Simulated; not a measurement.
# Be_Ca (+1) in a 54-atom cell of CaO (Fm-3m), part 2 of 2

Aim: the structure, spin and electronic states of Be_Ca in CaO (Fm-3m) with charge +1. The model is a cell of 54 host atoms with 1 Ca taken out and 1 Be put in.

Plane-wave PAW DFT, r2SCAN; relaxation and single points of a defect supercell at fixed charge in a uniform background.

So far: Set-up; Relaxation, r2SCAN.

## 2. Relaxation, r2SCAN (continued)

Level of this step: plane-wave PAW DFT, r2SCAN; relaxation of all atoms of a defect supercell at fixed charge in a uniform background; PAW set soft_1.

The steps of the relaxation:

| step | energy less that of the first step (eV) | largest force component (eV/Å) |
| --- | --- | --- |
| 1 | 0.0000 | 1.0095 |
| 2 | -0.6548 | 0.6395 |
| 3 | -1.2556 | 0.9183 |
| 4 | -1.8753 | 1.0488 |
| 5 | -2.4365 | 0.9889 |
| 6 | -2.8764 | 0.7556 |
| 7 | -2.9823 | 0.6076 |
| 8 | -3.0674 | 0.1817 |
| 9 | -3.0816 | 0.0429 |
| 10 | -3.0790 | 0.0858 |
| 11 | -3.0828 | 0.0062 |

Relaxation step 10 was tried and not accepted.

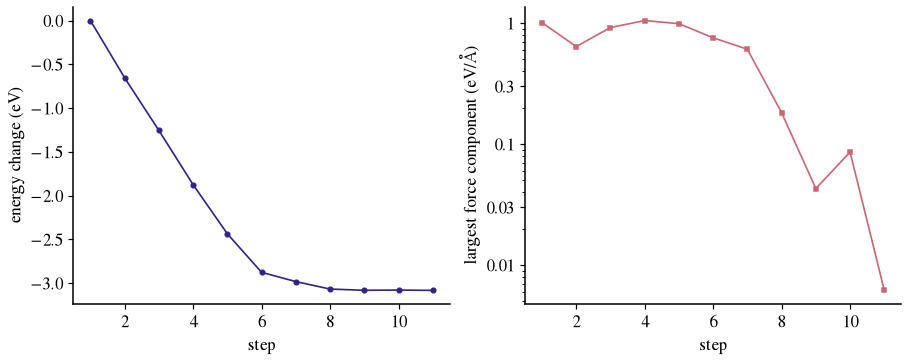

Energy and largest force along the relaxation.

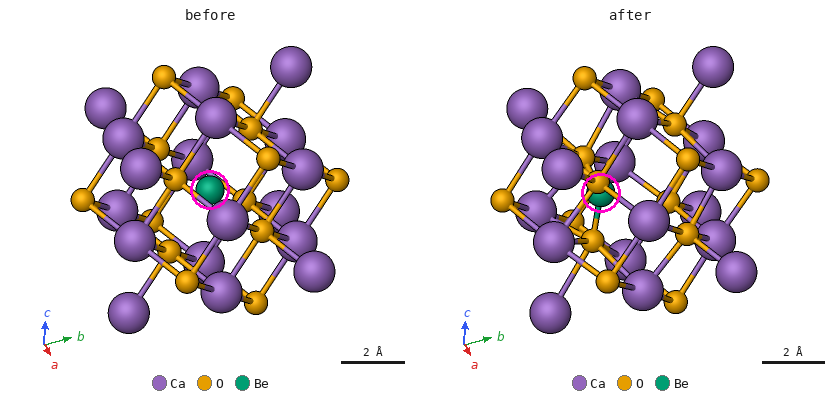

Before and after: the atoms that start within 5 Å of the centre. Be51, which moves most, is ringed if it is among them.

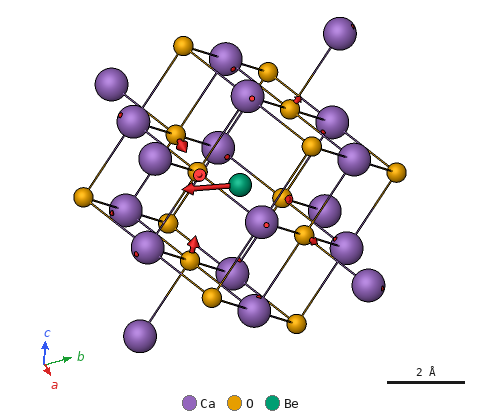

Displacements in the relaxation from the typed sites near the centre, exaggerated, the mean shift taken out; the longest in the cell stands for 0.98 Å.

The atoms that moved most (Å, from the sites as typed, ahead of the random displacement, the mean shift of all atoms taken out):

```csv
atom,dx,dy,dz,length
Be51,-0.564,0.565,-0.565,0.978
O44,0.346,0.096,-0.092,0.371
O46,-0.090,-0.347,-0.091,0.370
O28,-0.092,0.096,0.345,0.369
O32,0.015,-0.195,0.015,0.196
O50,0.014,-0.012,0.191,0.192
O34,0.190,-0.012,0.013,0.191
Ca33,-0.009,0.009,0.090,0.091
```

The largest force component ends at 0.0062 eV/Å, within the tolerance of 0.02 eV/Å. The energy fell by 3.08 eV, counted from the randomly displaced start.

Neighbours of Be51 at the end:

```
atom  distance (Å)
 O28         1.630
 O44         1.630
 O46         1.630
Ca45         2.727
Ca47         2.731
 Ca9         2.731
 O40         3.219
 O34         3.257
 O50         3.258
 O32         3.263
```

## 3. Single point on the relaxed structure

The relaxed structure is kept and the sampling changed to a 2×2×2 shifted mesh. This run also reports how far each state near the gap is spread, and the spin density at the nuclei.

The sampling is now a 2×2×2 shifted mesh.

Contents of qp1_M1.point/input.yaml:

```yaml
crystal:
  checkpoint: "../qp1_M1.relax.run"
  host: checkpoint
total_charge: 1
basis:
  ecutwfc: 500
  xc_grid: 2
hamiltonian:
  xc: r2scan
  pseudopotentials: { kind: paw, paw: { folder: soft_1 } }
kpoints:
  mp_grid: { grid: [2, 2, 2], shift: [0.5, 0.5, 0.5] }
magnetization:
  spin_polarized: true
  initial_magnetization: 1
  spin_locking: { lock_magnetization: hard }
scf:
  occupations: { method: fermi_dirac, width: 0.01 }
  max_iter: 100
output:
  forces: true
  eigenvalues: true
  charged_corrections:
    epsilon: 3.85
    static_epsilon: 16.67
    defect_position: [0.666667, 0.666667, 0.333333]
  eigenstates: { localisation: true }
  populations: true
  efg: {}
checkpoint:
  read: "../qp1_M1.relax.run"
  write: "../qp1_M1.point.run"
  compress: false
  write_wavefunctions: false
  write_every: 100000
```

Command:

```console
$ dft run input.yaml --threads 4 --pin off --max-ram 7536MiB --backend cpu --events-out ev --progress --plain --runs-dir out
```

Numbers of over 12 decimals in the logs are rounded to 6 here.

Log:

```text
[...]
crystal.checkpoint: the structure is that of <dir>, a `relax` run, at its step 11: its result, under r2scan at a charge of 1 e; 54 atoms read, 0 with a starting moment; crystal.structure_sha256 for this input is
[...]
Crystal: 54 atoms, lattice volume = 744.345 Å³
Basis set: ecut = 500 eV, 18883 PW (Γ), exchange–correlation on 150×150×150 points (8 copies of the dense FFT grid, shifted against one another)
Bands: 266, of which v1, the nominal top of the filled ones, is band 212 counted from 1 (211 counted from 0)
Symmetry: 1 space group operations
[...]
k-points: 4 of 8 (time reversal used)
[...]
Stability of the state it starts from, as read at its close in the collinear treatment: not read, because the mixer in use, unlike msr1, does not test its closes by its own steps (another_mixer); its run was given moments
Starting moments: Σ|m| = 1 μB on 54 of 54 sites; this step starts from the density that it was given
[...]
SCF iter  21: F=-62916.664608 eV  HF=-62916.664608 eV  |F-HF|=7.99e-9  |Δ(HF+E_count)|=   5.13e-9  Δρ=6.83e-7 (↑6.69e-7 ↓6.83e-7)  dr2=1.67e-8  dr2_τ=1.59e-10  dr2_m=2.55e-10  M=1.000 μB ∫|m|=1.196 μB  ethr=8.93e-12  ⟨swp⟩=2.5  Hψ=3809  notcnv=0
SCF 1 converged in 21 iterations: F = -62916.664608 eV  dr2 = 1.67e-8
[...]
this state was not tested for a lower state beside it, because the mixer in use, unlike msr1, does not test its closes by its own steps (another_mixer; see scf.mixing.algorithm and scf.lower_state_search)
SCF converged after 21 iterations
Magnetization: 1.0000 μB (212.0000 up, 211.0000 down)
Absolute magnetization: 1.1971 μB (∫|ρ↑−ρ↓|, with the PAW one-centre terms)
[...]
Per-site moments (μB) at R_I (Å): [(0.000598206, 0.932224), (0.024650, 0.958194), (-0.000860912, 0.983322), [... 51 left out ...]
Free energy (F): -62916.664608 eV
[...]
Internal energy: -62916.659675 eV  (E = F + TS)
E sigma→0 (E₀):  -62916.662142 eV
Entropy (-TS):   -0.004933 eV (-0.091 meV/atom)
Fermi energy:    7.036706 (↑ 9.355726, ↓ 7.036706) eV
[...]
--- Forces (eV/Å), atoms counted from 1 ---
  atom   1  Ca    -0.03529671    -0.01240861    -0.02497798
  atom   2  O     -0.04655682     0.00662677     0.01297986
  [... 18 atoms left out ...]
  atom  21  Ca     0.10230749     0.02852026    -0.00697599
  [... 6 atoms left out ...]
  atom  28  O      0.00894389    -0.04535342    -0.00406711
  [... 3 atoms left out ...]
  atom  32  O      0.01309036     0.02402127     0.01426140
  atom  33  Ca    -0.00471426     0.00716681    -0.10222774
  atom  34  O     -0.02418100    -0.03382509     0.00803702
  atom  35  Ca     0.03912165     0.00339131     0.01564490
  [... 8 atoms left out ...]
  atom  44  O     -0.00411283    -0.04496791     0.00927479
  [... 1 atom left out ...]
  atom  46  O      0.00728311     0.00138336     0.00807843
  [... 3 atoms left out ...]
  atom  50  O      0.00552657    -0.03336119    -0.02482628
  atom  51  Be    -0.00296769     0.05143341     0.00172001
  [... 3 atoms left out ...]
  max |Σ_I F_I| component: 1.40e-2 eV/Å
--- PAW observables at the nuclei: V_zz in 10²¹ V/m², potentials from the cell's mean, atoms counted from 1 ---
  [... 40 lines on atoms farther from the defect left out ...]
  atom  21  Ca V_zz =    +1.213499   η = 0.4114   by run symmetry: allowed
            electrostatic potential = -2216.450237 V   contact ρ = 41613.844716 e/Å³   contact ρ_s (e/Å³): all electrons -0.047531, valence -0.049288
  [... 12 lines on atoms farther from the defect left out ...]
  atom  28  O  V_zz =    +3.036020   η = 0.7498   by run symmetry: allowed
[...]
atom  32  O  V_zz =    +1.255592   η = 0.0781   by run symmetry: allowed
[...]
atom  33  Ca V_zz =    +1.622578   η = 0.2343   by run symmetry: allowed
[...]
atom  34  O  V_zz =    +3.807783   η = 0.0919   by run symmetry: allowed
[...]
atom  35  Ca V_zz =    +1.623466   η = 0.3120   by run symmetry: allowed
[...]
atom  44  O  V_zz =    +3.039841   η = 0.7495   by run symmetry: allowed
[...]
atom  46  O  V_zz =    +2.970558   η = 0.6245   by run symmetry: allowed
[...]
atom  50  O  V_zz =    +3.776076   η = 0.0924   by run symmetry: allowed
[...]
atom  51  Be V_zz =    +1.122009   η = 0.0010   by run symmetry: allowed
[...]
--- Charged-cell corrections in eV (Makov–Payne, q = +1.000 e, ε = 3.850 of the electrons, 16.670 with the ions) ---
[...]
E_corr1          = +0.595995  (monopole, q²α_M/2εL)
  F Makov-Payne    = n/a  (the rows are of the electrons' constant alone; dft place-levels tells what screens the charge)
[...]
--- Band table (eV; the first three rows and the last of 8) ---
[...]
[... further k-points left out ...]
--- Löwdin populations: 54 sites ---
  site symbol       q [e]    m [muB]
     0     Ca      8.3288    -0.0021
     1      O      7.3507     0.0262
  [... 18 atoms left out ...]
    20     Ca      8.3285    -0.0023
  [... 6 atoms left out ...]
    27      O      7.3540     0.0158
  [... 3 atoms left out ...]
    31      O      7.3196     0.0962
    32     Ca      8.3311    -0.0015
    33      O      7.2741     0.1776
    34     Ca      8.3302    -0.0019
  [... 8 atoms left out ...]
    43      O      7.3540     0.0159
  [... 1 atom left out ...]
    45      O      7.3522     0.0186
  [... 3 atoms left out ...]
    49      O      7.2747     0.1766
    50     Be      0.4422    -0.0019
  [... 3 atoms left out ...]
  spilling = 0.018173 (of n_electrons = 423.000000)
```

The job ended after 2.2 min (4 threads of Intel Xeon Platinum 8559C (Emerald Rapids), shared host; peak memory 5.4 GiB; 8.5 min of CPU time).

In the SCF lines HF is the Harris–Foulkes energy and dr2 the Hartree energy of the density residual, in eV; the loop may stop once dr2 is under the threshold and the program's other checks hold. Hψ counts applications of the Hamiltonian.

Under r2SCAN at a 2×2×2 shifted mesh the largest force component on this structure is 0.10 eV/Å, so it isn't at rest in these settings.

States next to the filling edge at the first k-point, on the run's own zero (eigenstates.tsv). The participation number counts the atoms that a state is spread over, of 54; bands count from 0.

```
spin  band  energy (eV)  occupation  participation  largest share on  share
down   204        6.779        1.00           23.3               O20   0.07
down   205        6.793        1.00           21.5               O20   0.09
down   206        6.814        1.00           24.0               O32   0.07
down   207        6.863        1.00           21.5               O32   0.12
down   208        6.934        1.00           13.1               O50   0.17
down   209        6.965        1.00           16.3               O32   0.17
down   210        7.087        0.01           21.8               O32   0.14
down   211        7.128        0.00           14.4               O34   0.16
down   212       11.937        0.00           44.5               Ca7   0.03
down   213       11.957        0.00           43.5               Ca7   0.04
down   214       11.968        0.00           43.5               Ca7   0.04
  up   206        6.715        1.00           16.6               O32   0.16
  up   207        6.729        1.00           19.6               O40   0.14
  up   208        6.747        1.00           23.1               O40   0.08
  up   209        6.874        1.00           27.0               O40   0.06
  up   210        6.993        1.00           25.6               O20   0.05
  up   211        6.997        1.00           27.2               O12   0.05
  up   212       11.937        0.00           44.5               Ca7   0.03
  up   213       11.957        0.00           43.5               Ca7   0.04
  up   214       11.968        0.00           43.5               Ca7   0.04
  up   215       12.354        0.00           39.9              Ca11   0.05
  up   216       12.419        0.00           40.2              Ca29   0.06
```

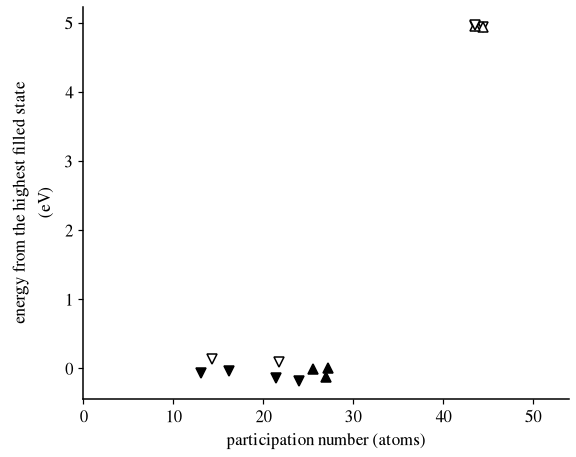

States next to the filling edge at the first k-point: energy against spread. Filled marks are occupied, open marks empty; triangles up and down are the spins.

Löwdin populations of the atoms near the centre, and their excess over far atoms of the same element, which can also hold differences between inequivalent host sites (the log counts sites from 0):

```csv
atom,distance from the centre (Å),electrons,excess
Be51,0.98,0.442,-
O28,2.05,7.354,0.009
O46,2.06,7.352,0.007
O44,2.06,7.354,0.009
O34,2.58,7.274,-0.071
O32,2.59,7.320,-0.026
O50,2.59,7.275,-0.070
Ca21,3.31,8.329,-0.004
```

The largest moments in the atoms' spheres: O34 0.16, O50 0.16, O32 0.09, O18 0.06, O6 0.05, O36 0.04 μB.

Contact couplings A = (2/3) μ0 ge μB gN μN ρs / (2S h), for each element's most abundant magnetic isotope:

```
atom  isotope  distance from the centre (Å)  contact spin density (e/Å³)  A (MHz)
 O34      17O                          2.58                        0.148    -13.3
 O50      17O                          2.59                        0.147    -13.2
 O32      17O                          2.59                       0.0772     -6.9
 O18      17O                          5.35                       0.0558     -5.0
  O6      17O                          7.14                       0.0474     -4.3
 O36      17O                          5.35                       0.0353     -3.2
 O14      17O                          5.36                       0.0351     -3.2
Ca39     43Ca                          3.34                      -0.0641      2.9
 O10      17O                          5.35                       0.0286     -2.6
 O48      17O                          5.35                       0.0286     -2.6
```

From the caveats of place-levels on the r2SCAN run of this state at a 2×2×2 shifted mesh, each cut to its opening words:

- charge +1 (1 μB): it parts from the run at its places by a charge that spreads by about 2.9 Å along one vector (1.4 Å or more is wide), by its potential at epsilon 3.85, taken [...]
- charge +1 (1 μB): a band-filling correction moves a carrier to the host's band edge, which changes its energy by -0.142 eV
- charge +1 (1 μB): its alignment with the host at atomic sites is doubtful: the cell is too small to show whether the defect's potential has decayed: take a larger one
- charge +1 (1 μB): the far atoms show a dipole or second moment of the defect's charge, for which the correction takes or leaves out 0.066 eV: further moments aren't read, and [...]
- charge +1 (1 μB): flagged: stability check not made

## 4. What came out

| Item | Value |
| --- | --- |
| charge | +1 |
| total moment | 1.00 μB, locked in the input |
| energy gained in the first finished relaxation of this state as set up | 3.08 eV, from the randomly displaced start |
| largest displacement from the ideal sites | 0.98 Å |
| neighbours of Be51 | O 1.63, O 1.63, O 1.63, Ca 2.73, Ca 2.73, Ca 2.73 Å |
| move of Be51 off its site | 0.98 Å |
| states at the filling edge | filled in part |
| largest moment in an atom's sphere | 0.16 μB on O34; 1 other comes within a tenth of that |

**Reading.** At charge +1 the cell relaxes by 3.08 eV from its start (a figure that depends in part on that start) in its first finished relaxation; after the last one (r2SCAN) atoms stand up to 0.98 Å from the ideal sites. place-levels (r2SCAN) holds charge +1 at 1 μB, and puts (+1/0) at 0.00 eV (with band filling) above the valence top, with a gap of 4.20 eV. The energy fell by 3.083 eV from the randomly displaced start; against the sites as typed, Be51 ends farthest off, by 0.98 Å, once the mean shift is taken out. Be51 ends 0.98 Å from where it was put, so the defect's name tells the start alone. Against a neutral run at the same places, place-levels reads the difference in charge as wide (2.85 Å where it is widest against the cell, wide from 1.44 Å); the carrier so read can be that of either run. Under r2SCAN at a 2×2×2 shifted mesh, some levels at the filling edge are filled in part, under a smearing of 0.01 eV. Under r2SCAN at a 2×2×2 shifted mesh, the place-levels run that reads this state adds a band-filling term of -0.14 eV, which it does where it finds carriers beyond a band edge of the host. Limits: r2SCAN makes the gap too small and tends to spread out bound carriers; force components of up to 0.10 eV/Å remain in a run at the final settings.

[Logs are printed without paths, hosts, clocks, repeated set-up lines and the standing remarks that a program may print on its own settings, such as how far it seeks lower states.]

[Hosts, paths, dates, database ids (printed as entryN), source tags and the programs' standing remarks are cut or masked in the printed files.]

[A defect's name tells the site on which it was built; relaxed atoms can leave that site.]

[For some hosts the program warned that the k-mesh of the response run may be too coarse for force constants and the static dielectric constant; such warnings are not shown here.]
